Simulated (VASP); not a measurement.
# Thermal expansion of SrO

SrO in the cubic space group Fm3̄m, a = 5.134 Å. Computed with PBEsol phonons from VASP in the quasi-harmonic approximation.

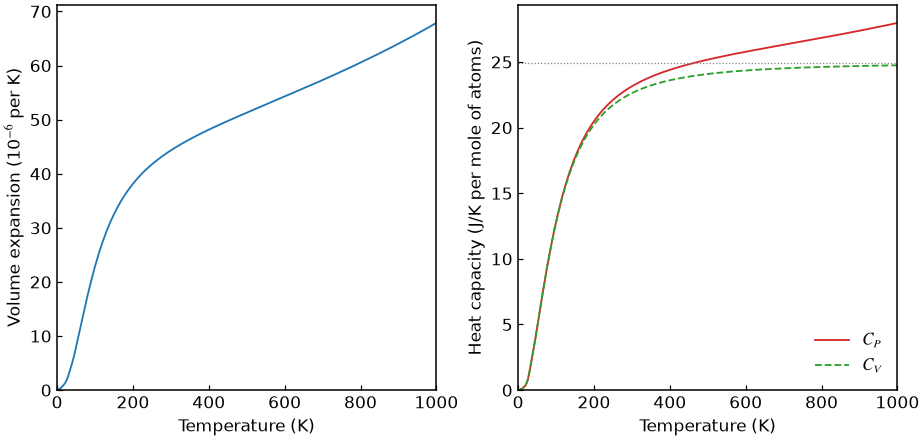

At 300 K the volume grows by 44.3 × 10⁻⁶ per kelvin, which is 14.8 × 10⁻⁶ for a length. At 1000 K the heat capacity at constant pressure exceeds that at constant volume by 3.2 J/K per mole of atoms. These are quasi-harmonic values: phonons at several volumes, no other anharmonic effects.

Measured cost of this study's runs, whether or not they are used above (VASP, PBEsol, SrO, cutoff 520 eV), all on 12 MPI ranks of AMD EPYC 9R45 (Zen 5), shared host:

| run | atoms | k-mesh | supercell | runs | wall time |
| --- | --- | --- | --- | --- | --- |
| cell relaxation | 2 | 11×11×11 | – | 8 | 3.4 to 6.8 s each |
| finite displacements | 54 in the unit cell | 2×2×2 | 3×3×3 | 6 | 14 to 17 min each |
